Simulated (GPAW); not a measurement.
# Monolayer T-HfS2, strain -4 %: surface electronic structure, part 2 of 2

Wanted: the bands by layer, the work function or ionisation potential, and valence spectra of monolayer T-HfS2, strain -4 %. Spin–orbit coupling is left out of the bands unless a step names it.

GPAW 26.7.0; DFT, PBEsol, PAW datasets of GPAW, plane waves, scalar-relativistic.

So far, gap on the k-mesh (eV): step 2 (relaxation) 0.688.

## 3. Bands by layer

The main run: bands along the zone's path, the DOS and the planar potential.

Contents of run.py:

```python
import json
import numpy as np
from ase import Atoms
from ase.parallel import paropen
from gpaw import GPAW, PW, FermiDirac, Mixer, MixerDif, setup_paths

setup_paths.insert(0, '.')
atoms = Atoms(['S', 'Hf', 'S'],
              cell=[[3.494078, 0.0, 0.0], [-1.747039, 3.02596, 0.0], [0.0, 0.0, 17.858806]],
              scaled_positions=[[0.333334, 0.666668, 0.583692], [-0.0, -0.0, 0.5], [0.666666, 0.333332, 0.416308]],
              pbc=(True, True, True))
params = dict(mode=PW(420),
              xc='PBEsol',
              kpts={'size': (12, 12, 1), 'gamma': True},
              occupations=FermiDirac(0.02),
              nbands=-8,
              maxiter=200,
              txt='gs.txt',
              mixer=Mixer(0.05, 8, 80))
atoms.calc = calc = GPAW(**params)
atoms.get_potential_energy()
ef = calc.get_fermi_level()
nk, ns = len(calc.get_ibz_k_points()), calc.get_number_of_spins()
out = dict(free=atoms.get_potential_energy(force_consistent=True), ef=ef, nel=calc.get_number_of_electrons(), cell=atoms.cell[:], frac=atoms.get_scaled_positions(wrap=False),
           eig=[[calc.get_eigenvalues(k, s) for k in range(nk)] for s in range(ns)], forces=atoms.get_forces(apply_constraint=False))
out['v'] = calc.get_electrostatic_potential().mean(axis=(0, 1))
out['site_potential'] = calc.get_atomic_electrostatic_potentials()
dos = calc.dos(shift_fermi_level=False)
e = ef + np.arange(-30, 12, 0.05)
out['e'], out['dos'] = e - ef, dos.raw_dos(e, width=0.12)
kpts = [[0.333333, 0.333333, 0.0], [0.316667, 0.316667, 0.0], [0.3, 0.3, 0.0], [0.283333, 0.283333, 0.0], ..., [0.35, 0.3, 0.0]]  # list cut here
bands = calc.fixed_density(kpts=kpts, symmetry='off', txt='bands.txt', convergence={'bands': -2})
out['band_e'] = [[bands.get_eigenvalues(k, s) for k in range(len(kpts))] for s in range(ns)]
bands.write('bands.gpw', mode='all')
with paropen('out.json', 'w') as f:
    json.dump(out, f, default=lambda a: a.tolist())
```

Command:

```console
$ gpaw-setup -f PBEsol S > setup.log
$ gpaw-setup -f PBEsol Hf > setup.log
$ OMP_NUM_THREADS=1 mpirun -n 2 gpaw python run.py > run.log
```

Numbers of over 12 decimals in the logs are rounded to 6 here.

Output:

```text
__  _  _
 | _ |_)|_||  |
 |__||  | ||/\| - 26.7.0

units:  Angstrom and eV
cores:  2
OpenMP: True

Versions:

Paths:
        _gpaw.cpython-312-x86_64-linux-gnu.so

Git-hashes:

OMP_NUM_THREADS: 1

Environment variables:
  GPAW_CPUPY:          False
  GPAW_DEBUG:          False
  GPAW_MPI_BACKEND:    cgpaw
  GPAW_MPI_OPTIONS:    None
  GPAW_NO_C_EXTENSION: False
  GPAW_NO_GPU_MPI:     False
  GPAW_TRACE:          False
  GPAW_USE_GPUS:       False

Input parameters:
  mode=PW(ecut=420.0),
  kpts=MonkhorstPack(size=(12, 12, 1), gamma=True),
  maxiter=200,
  mixer=Pulay(name='pulay', nmaxold=8, beta=0.05, weight=80, sigma=0.015, g_ss=None),
  nbands=-8,
  occupations=Occupations(name='fermi-dirac', width=0.02, fixmagmom=False),
  xc=XC(name='PBEsol')

Diagonalizing LCAO Hamiltonian
Converting LCAO to pw mode

         S

       Hf
            S

Atoms  # Å, Bohr magnetons
|   | symbol |        x |        y |         z |    initial magnetic moments |
|---|--------|----------|----------|-----------|-----------------------------|
| 0 |      S | 0.000000 | 2.017311 | 10.424042 | ( 0.0000,  0.0000,  0.0000) |
| 1 |     Hf | 0.000000 | 0.000000 |  8.929403 | ( 0.0000,  0.0000,  0.0000) |
| 2 |      S | 1.747039 | 1.008649 |  7.434764 | ( 0.0000,  0.0000,  0.0000) |

Unit cell  # Å
| periodic |         x |        y |         z |   lengths |     angles |
|----------|-----------|----------|-----------|-----------|------------|
|      yes |  3.494078 | 0.000000 |  0.000000 |  3.494078 |  90.000000 |
|      yes | -1.747039 | 3.025960 |  0.000000 |  3.494078 |  90.000000 |
|      yes |  0.000000 | 0.000000 | 17.858806 | 17.858806 | 120.000003 |

Number of symmetries: 4
Symmetry operations  # r_c * U_cc + t_c -> r_c
|   | kind |            matrix            |
|---|------|------------------------------|
| 0 |  E   |  1, 0, 0,  0, 1, 0,  0, 0, 1 |
| 1 |  C2  |  1, 0, 0, -1,-1, 0,  0, 0,-1 |
| 2 |  σ   | -1, 0, 0,  1, 1, 0,  0, 0, 1 |
| 3 |  i   | -1, 0, 0,  0,-1, 0,  0, 0,-1 |

BZ-sampling:
  Number of BZ points: 144
  Number of IBZ points: 43

  Monkhorst-Pack size: [12, 12, 1]
  Monkhorst-Pack shift: [0.041667, 0.041667, 0.0]

K-points  # in reciprocal-cell coordinates
|     |                                coordinates |     weight |
|-----|--------------------------------------------|------------|
|   0 | ( -0.00000000,  -0.00000000,   0.00000000) | 0.00694444 |
|   1 | ( -0.00000000,   0.08333333,   0.00000000) | 0.01388889 |
|   2 | ( -0.00000000,   0.16666667,   0.00000000) | 0.01388889 |
|   3 | ( -0.00000000,   0.25000000,   0.00000000) | 0.01388889 |
|   4 | ( -0.00000000,   0.33333333,   0.00000000) | 0.01388889 |
|   5 | ( -0.00000000,   0.41666667,   0.00000000) | 0.01388889 |
|   6 | ( -0.00000000,   0.50000000,   0.00000000) | 0.00694444 |
|   7 | (  0.08333333,  -0.00000000,   0.00000000) | 0.02777778 |
|   8 | (  0.08333333,   0.08333333,   0.00000000) | 0.02777778 |
|   9 | (  0.08333333,   0.16666667,   0.00000000) | 0.02777778 |
| ... |                                            |            |
|  42 | (  0.50000000,   0.50000000,   0.00000000) | 0.01388889 |

Plane wave coefficients: 3716
Cutoff: 420.0 eV

Spin-components: 1 (collinear spins)
Bands:           20
Projectors:      16
Spin-degeneracy: 2
Datatype:        complex128

  Storage: CPU
  Wave functions: 50_760_640 bytes (25_380_320 per core)
  Projectors: 58_374_736 bytes (29_187_368 per core)

Parallelization:
  kpt:    2
  domain: 1
  band:   1

Density:
  Valence electrons: 24.0
  Components: 1
  Grid points: [18 18 90]
  Charge: 0.0  # |e|

Potential:
  Grid points: [18 18 90]

species:
  S:
    name:    Sulfur
    Z:       16.0
    valence: 6
    core:    10
    charge:  0.0  # [|e|]
    compensation charges:
      type: gauss
      rc: 0.24  # [Å]
      lmax: 2
    cutoffs:
      filter: 1.77  # [Å]
      core: 1.66  # [Å]
    projectors
    | kind |    occ | energy [eV] | rcut [Å] |
    |------|--------|-------------|----------|
    |   3s |  2.000 |     -17.192 |    0.974 |
    |   3p |  4.000 |      -6.978 |    0.979 |
    |    s |        |      10.020 |    0.974 |
    |    p |        |      20.234 |    0.979 |
    |    d |        |       0.000 |    0.900 |

    Using partial waves for S as LCAO basis

  Hf:
    name:    Hafnium
    Z:       72.0
    valence: 12
    core:    60
    charge:  0.0  # [|e|]
    compensation charges:
      type: gauss
      rc: 0.41  # [Å]
      lmax: 2
    cutoffs:
      filter: 2.36  # [Å]
      core: 4.02  # [Å]
    projectors
    | kind |    occ | energy [eV] | rcut [Å] |
    |------|--------|-------------|----------|
    |   5s |  2.000 |     -66.855 |    1.397 |
    |   6s |  2.000 |      -5.120 |    1.397 |
    |   5p |  6.000 |     -35.615 |    1.307 |
    |   6p |  0.000 |      -1.375 |    1.307 |
    |   5d |  2.000 |      -2.724 |    1.334 |
    |    d |        |      24.487 |    1.334 |

    Using partial waves for Hf as LCAO basis

Reference energy: -431442.773977  # eV

eigensolver:
  PPCG
  Converge bands: occupied
  niter=2

density mixing:
  Pulay-Mixer
  Linear mixing parameters: 0.05
  Old densities: 8
  Fourier metric: weight=80, sigma=0.015

occupation numbers:
  Fermi-Dirac:
    width: 0.0200  # eV

poisson solver:
  ecut: 3360.0  # eV

xc functional:
  name: PBEsol with 2 nearest neighbor stencil

Initialization done in: 3.420 s

convergence criteria:
- Maximum [total energy] change in last 3 cyles: 0.0005 eV / valence electron
- Maximum integral of absolute [dens]ity change: 0.0001 electrons / valence electron
- Maximum integral of absolute [eigenst]ate change: 4e-08 eV^2 / valence electron
maximum number of iterations: 200

SCF iterations
|iter     |     time |      energy | eigst |  dens |
|---------|----------|-------------|-------|-------|
|iter:   1|          |  -22.120996 | +0.02 |       |
|iter:   2|          |  -21.994554 | -1.53 | -1.05 |
|iter:   3|          |  -21.493770 | -1.38 | -1.10 |
|iter:   4|          |  -21.456626 | -2.22 | -1.41 |
|iter:   5|          |  -21.443322 | -2.21 | -1.52 |
|iter:   6|          |  -21.466407 | -2.48 | -1.73 |
|iter:   7|          |  -21.446520 | -2.74 | -1.91 |
|iter:   8|          |  -21.446531 | -4.04 | -2.75 |
|iter:   9|          |  -21.446198c| -4.15 | -2.80 |
|iter:  10|          |  -21.446207c| -5.07 | -3.45 |
|iter:  11|          |  -21.446203c| -5.67 | -3.58 |
|iter:  12|          |  -21.446203c| -6.11 | -3.99 |
|iter:  13|          |  -21.446203c| -6.68 | -4.43c|
|iter:  14|          |  -21.446203c| -6.99 | -4.50c|
|iter:  15|          |  -21.446203c| -7.49c| -5.19c|

Converged in 15 steps
SCF loop duration: 34.565 s (2.304 s/step)
Energy contributions relative to reference atoms: (reference = -431442.773977)

Energy contributions:
  Kinetic:          27.311894
  Coulomb:         -28.596614
  Zero:             -0.346393
  External:          0.000000
  Xc:              -19.815090
  Entropy:          -0.000000
  Spinorbit:         0.000000
  ----------------------------
  Free energy:     -21.446203
  Extrapolated:    -21.446203

dipole moment: (-6.347994, -10.995048, -0.000071)  # |e|*Ang

Fermi level: -1.681
Eigenvalues  # (at kpt = [-0.000, -0.000, 0.000])
| band index |      eig [eV] | occ [0-2] |
|------------|---------------|-----------|
|          0 |       -63.757 |     2.000 |
|        ... |               |           |
|          4 |       -15.351 |     2.000 |
|          5 |       -13.907 |     2.000 |
|          6 |        -6.734 |     2.000 |
|          7 |        -4.697 |     2.000 |
|          8 |        -4.697 |     2.000 |
|          9 |        -3.404 |     2.000 |
|         10 |        -2.028 |     2.000 |
|         11 |        -2.028 |     2.000 |
|         12 |        -0.123 |     0.000 |
|         13 |        -0.123 |     0.000 |
|         14 |         0.314 |     0.000 |
|         15 |         3.237 |     0.000 |
|         16 |         3.526 |     0.000 |
|         17 |         3.526 |     0.000 |
|         18 |         3.745 |     0.000 |
|         19 |         4.235 |     0.000 |

Gap: 0.700 eV
Transition (v -> c):
  (s=0, k=0, n=11, [-0.00, -0.00, 0.00]) -> (s=0, k=42, n=12, [0.50, 0.50, 0.00])
Direct/indirect transitions are different
Direct gap: 1.787 eV
Transition at: (s=0, k=42, n=11, [0.50, 0.50, 0.00])

Forces  # eV/Ang
|       x |        y |        z |
|---------|----------|----------|
| 0.00000 | -0.00000 |  0.01514 |  # S    0
| 0.00000 |  0.00000 |  0.00000 |  # Hf   1
| 0.00000 |  0.00000 | -0.01514 |  # S    2

Force computation time: 0.155  # s

timing:  # [seconds]
  Total:  77.382  # ━━━━━━━━━━━━━━━━━━━━━━━━━━━━━━━━━━━━━━━━━━━━━━━━━━━━━━━━━
  Init:    2.684  # ━━
  SCF:    34.565  # ━━━━━━━━━━━━━━━━━━━━━━━━━╸
  Forces:  0.155  #

Max RSS: 307.441  # MiB
```

Wall time 80 s (2 MPI ranks of Intel Xeon at 2.80GHz (Skylake/Cascade Lake), shared host).

Numbers from this step:

```
free energy                                                         : -21.45 eV
Fermi energy                                                        : -1.681 eV
gap on the k-mesh                                                   : 0.7003 eV
ionisation potential, upper face                                    : 6.045 eV
upper vacuum level less the lowest empty level (Kohn–Sham affinity) : 5.345 eV
ionisation potential, lower face                                    : 6.045 eV
```

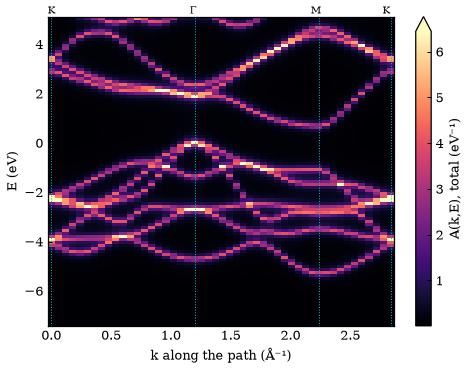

A(k,E), total over k along the path and E. Zero: valence-band maximum.

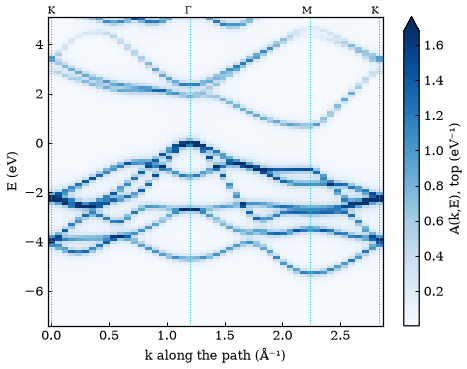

A(k,E), top over k along the path and E. Zero: valence-band maximum.

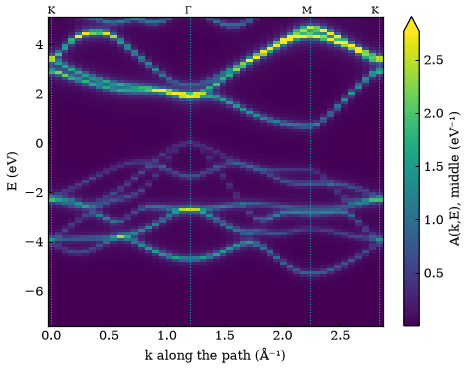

A(k,E), middle over k along the path and E. Zero: valence-band maximum.

Peaks of A(k,E) at the labelled points: for each region the eleven nearest the zero at most, each over 6 % of that point's highest, and the highest may be left out; weight and spread sum the levels within three half widths or 0.3 eV, so near peaks share levels. Peaks of the spectral function, the first 40 of 60 rows:

| point | weight on | E (eV) | A (1/eV) | weight near the peak | rms spread of levels (eV) |
| --- | --- | --- | --- | --- | --- |
| K | total | -4.09 | 5.039 | 3 | 0.099 |
| K | total | -3.89 | 8.488 | 3 | 0.099 |
| K | total | -2.27 | 9.646 | 3 | 0.046 |
| K | total | 2.91 | 4.168 | 1 | 0 |
| K | total | 3.41 | 8.064 | 2 | 0 |
| K | top | -4.09 | 1.655 | 0.938 | 0.101 |
| K | top | -3.89 | 2.573 | 0.938 | 0.101 |
| K | top | -2.27 | 3.014 | 0.995 | 0.048 |
| K | top | 2.91 | 0.473 | 0.109 | 0 |
| K | top | 3.41 | 1.5 | 0.374 | 0 |
| K | middle | -4.09 | 0.649 | 0.477 | 0.09 |
| K | middle | -3.89 | 1.504 | 0.477 | 0.09 |
| K | middle | -2.27 | 2.268 | 0.591 | 0.023 |
| K | middle | 2.91 | 2.41 | 0.584 | 0 |
| K | middle | 3.41 | 3.846 | 0.952 | 0 |
| Γ | total | -4.71 | 3.964 | 1 | 0 |
| Γ | total | -2.67 | 7.97 | 2 | 0 |
| Γ | total | -1.37 | 4.041 | 1 | 0 |
| Γ | total | 0.01 | 7.945 | 2 | 0 |
| Γ | total | 1.91 | 8.108 | 2 | 0 |
| Γ | total | 2.35 | 4.24 | 1 | 0 |
| Γ | top | -4.71 | 1.031 | 0.26 | 0 |
| Γ | top | -2.67 | 1.792 | 0.449 | 0 |
| Γ | top | -1.37 | 1.219 | 0.302 | 0 |
| Γ | top | 0.01 | 3.091 | 0.78 | 0 |
| Γ | top | 1.91 | 0.944 | 0.226 | 0 |
| Γ | top | 2.35 | 1.177 | 0.288 | 0 |
| Γ | middle | -4.71 | 1.563 | 0.395 | 0 |
| Γ | middle | -2.67 | 2.633 | 0.662 | 0 |
| Γ | middle | -1.37 | 0.707 | 0.174 | 0 |
| Γ | middle | 0.01 | 0.408 | 0.1 | 0 |
| Γ | middle | 1.91 | 4.157 | 1.038 | 0 |
| Γ | middle | 2.35 | 0.856 | 0.182 | 0 |
| M | total | -5.29 | 3.999 | 1 | 0 |
| M | total | -3.49 | 4.061 | 1 | 0 |
| M | total | -2.83 | 4.576 | 2 | 0.106 |
| M | total | -2.63 | 4.563 | 2 | 0.106 |
| M | total | -1.65 | 4.11 | 1 | 0 |
| M | total | -1.09 | 4.068 | 1 | 0 |
| M | total | 0.71 | 3.978 | 1 | 0 |

From the valence-band maximum. Table of planar mean, electrostatic potential by z:

| z (Å) | planar mean, electrostatic potential (eV) |
| --- | --- |
| 0 | 6.04 |
| 1 | 6.04 |
| 2 | 6.05 |
| 3 | 6.04 |
| 4 | 6.04 |
| 5 | 6.03 |
| 6 | 5.61 |
| 7 | -3.85 |
| 8 | -6.15 |
| 9 | -18.2 |
| 10 | -7.66 |
| 11 | -0.581 |
| 12 | 5.77 |
| 13 | 6.03 |
| 14 | 6.04 |
| 15 | 6.05 |
| 16 | 6.05 |
| 17 | 6.04 |

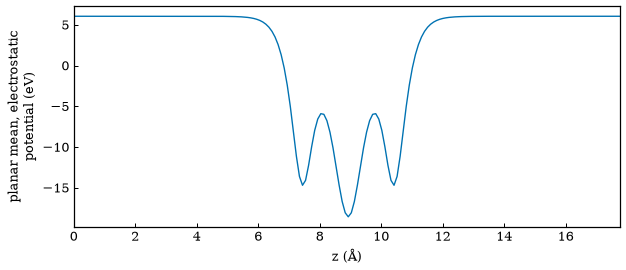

Planar mean, electrostatic potential against z.

The DOS has structure finer than the step of the table below, so its rows give means over 1 eV, whole bins alone (the curve runs from -14.6 to 5.45 eV). Peaks (eV: height): -11.8: 6.56, -3.6: 5.09, -2.5: 7.33, -1.6: 4.01, 3.5: 2.54, 4.0: 3.15, 4.5: 3.32.

Table of DOS by E, zero at the valence-band maximum; means over each step:

| E (eV) | DOS (states/eV/cell) |
| --- | --- |
| -14 | 9.8e-4 |
| -13 | 0.517 |
| -12 | 3.20 |
| -11 | 0.279 |
| -10 | 0 |
| -9 | 0 |
| -8 | 0 |
| -7 | 0 |
| -6 | 1.0e-3 |
| -5 | 0.916 |
| -4 | 2.70 |
| -3 | 3.31 |
| -2 | 2.72 |
| -1 | 2.22 |
| 0 | 0.137 |
| 1 | 0.757 |
| 2 | 1.47 |
| 3 | 1.55 |
| 4 | 1.82 |

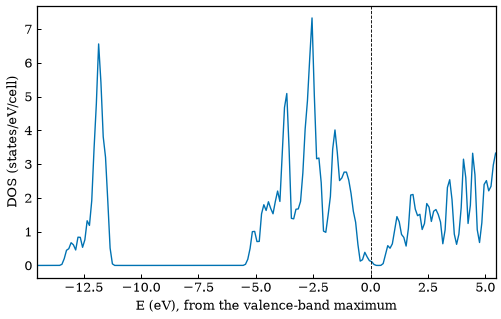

DOS against E.

Electrostatic potential energy averaged over the atom's compensation charge by atom:

| atom | electrostatic potential energy averaged over the atom's compensation charge (eV) |
| --- | --- |
| S1 | -188 |
| Hf2 | -96 |
| S3 | -188 |

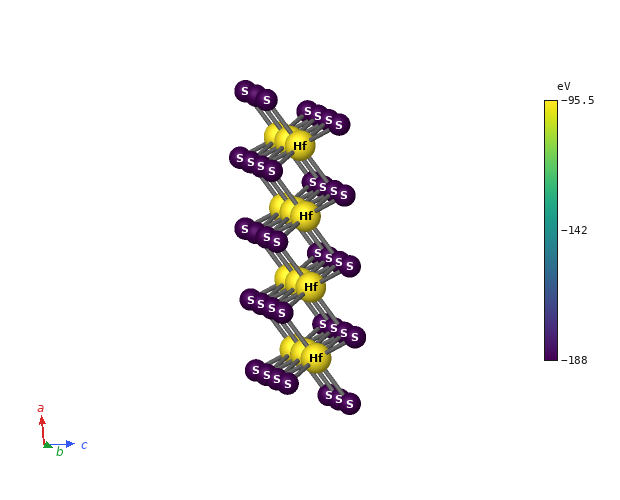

Atoms coloured by electrostatic potential energy averaged over the atom's compensation charge. 3×2×1 cells are drawn. Some periodic images of atoms are drawn too.

States with weight above 0.08 nearest the zero at K of the zone, within the window kept, -5.3 to 5.2 eV (levels that the program groups as degenerate share a row):

| E (eV) | weight, total | weight, top | weight, middle |
| --- | --- | --- | --- |
| -4.10 | 1.00 | 0.34 | 0.11 |
| -3.89 | 2.00 | 0.60 | 0.36 |
| -2.28 | 2.00 | 0.58 | 0.56 |
| -2.18 | 1.00 | 0.41 | 0.03 |
| 2.90 | 1.00 | 0.11 | 0.58 |
| 3.40 | 2.00 | 0.37 | 0.95 |

States with weight above 0.08 nearest the zero at Γ of the zone, within the window kept, -5.3 to 5.2 eV (levels that the program groups as degenerate share a row):

| E (eV) | weight, total | weight, top | weight, middle |
| --- | --- | --- | --- |
| -4.71 | 1.00 | 0.26 | 0.40 |
| -2.67 | 2.00 | 0.45 | 0.66 |
| -1.38 | 1.00 | 0.30 | 0.17 |
| 0.00 | 2.00 | 0.78 | 0.10 |
| 1.91 | 2.00 | 0.23 | 1.04 |
| 2.34 | 1.00 | 0.29 | 0.18 |

States with weight above 0.08 nearest the zero at M of the zone, within the window kept, -5.3 to 5.2 eV (levels that the program groups as degenerate share a row):

| E (eV) | weight, total | weight, top | weight, middle |
| --- | --- | --- | --- |
| -5.29 | 1.00 | 0.28 | 0.22 |
| -3.49 | 1.00 | 0.37 | 0.11 |
| -2.84 | 1.00 | 0.29 | 0.29 |
| -2.63 | 1.00 | 0.29 | 0.17 |
| -1.66 | 1.00 | 0.31 | 0.21 |
| -1.09 | 1.00 | 0.37 | 0.09 |
| 0.70 | 1.00 | 0.24 | 0.30 |
| 4.38 | 1.00 | 0.03 | 0.81 |
| 4.66 | 1.00 | 0.05 | 0.72 |

The largest force component on a free atom is 0.015 eV/Å, so the atoms are at rest for these settings too.

## 4. Results

| Quantity | Value |
| --- | --- |
| ionisation potential | 6.04 eV |
| electron affinity (Kohn–Sham) | 5.34 eV |

**Reading.** The valence top of monolayer T-HfS2, strain -4 % lies 6.04 eV below the vacuum and the lowest empty level 5.34 eV. The gap on the path is indirect, from Γ to M. The structure comes from a computed Materials Project entry, not from a measurement. The strain counts from the parent's lattice, not from this functional's own. Spin–orbit coupling is left out, which matters for the heavy atoms here. The affinity uses the Kohn–Sham gap, which is too small, so the true affinity is lower and the true ionisation potential usually higher.

[Logs are printed without paths, hosts, clocks, repeated set-up lines and the standing remarks that a program may print on its own settings, such as how far it seeks lower states.]

[Hosts, paths, dates, database ids (printed as entryN), source tags and the programs' standing remarks are cut or masked in the printed files.]

[Maps of the electrostatic potential energy from the unnamed code leave out the sawtooth potential of an applied field or a dipole correction, so their vacuum need not be flat; work functions include it.]
